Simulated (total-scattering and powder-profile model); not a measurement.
# Reading crystallite size from peak widths: Sr₃Cr₂O₈

Sr₃Cr₂O₈ in the trigonal space group R3̄m, with a = 5.562 Å and c = 20.221 Å. The lines were simulated for Cu Kα₁ and Kα₂ radiation with everything equal but the crystallites: large ones, ones of 12 nm and 8 nm, and ones with a microstrain of 0.4 %. The left panel shows the shape that the simulation gives one line, without its neighbours; the right one shows the widths of all lines. All widths are those of the Kα₁ line alone; the Kα₂ line beside it widens the peak that is measured.

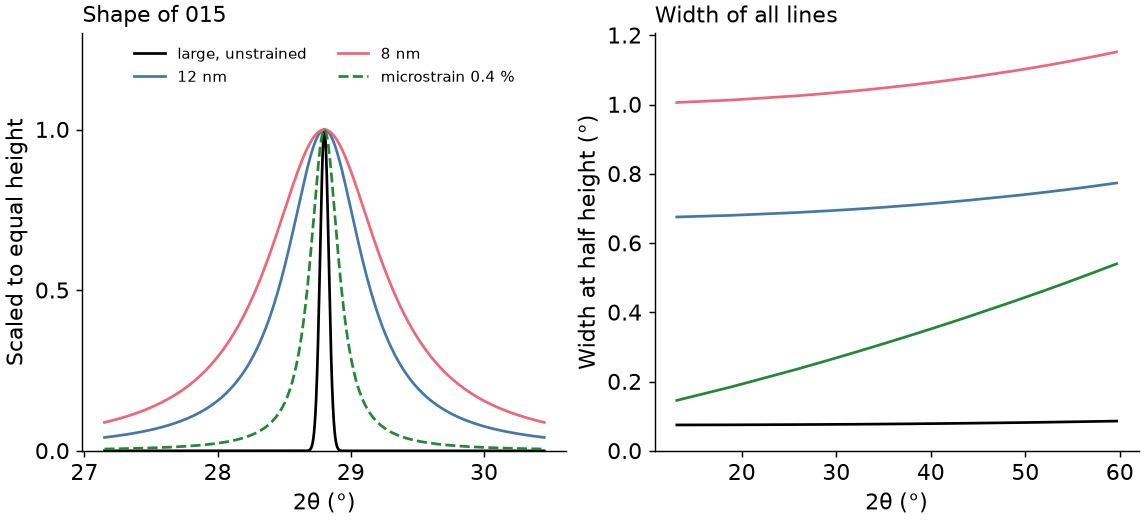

(015) at 28.8° is 0.076° wide for large, unstrained crystallites, which is the instrument's share, and 1.032° for crystallites of 8 nm. Scherrer's formula D = 0.9λ/(β cos θ), with the difference of 0.955° as β, gives 8.6 nm, close to the 8 nm put in. Microstrain, a spread of the lattice constants, broadens lines by 4ε tan θ and so acts most at high angles (0.146° to 0.540° wide over this range at 0.4 %), while the size broadens them by 1/cos θ, nearly evenly at low angles. That difference tells the two apart.
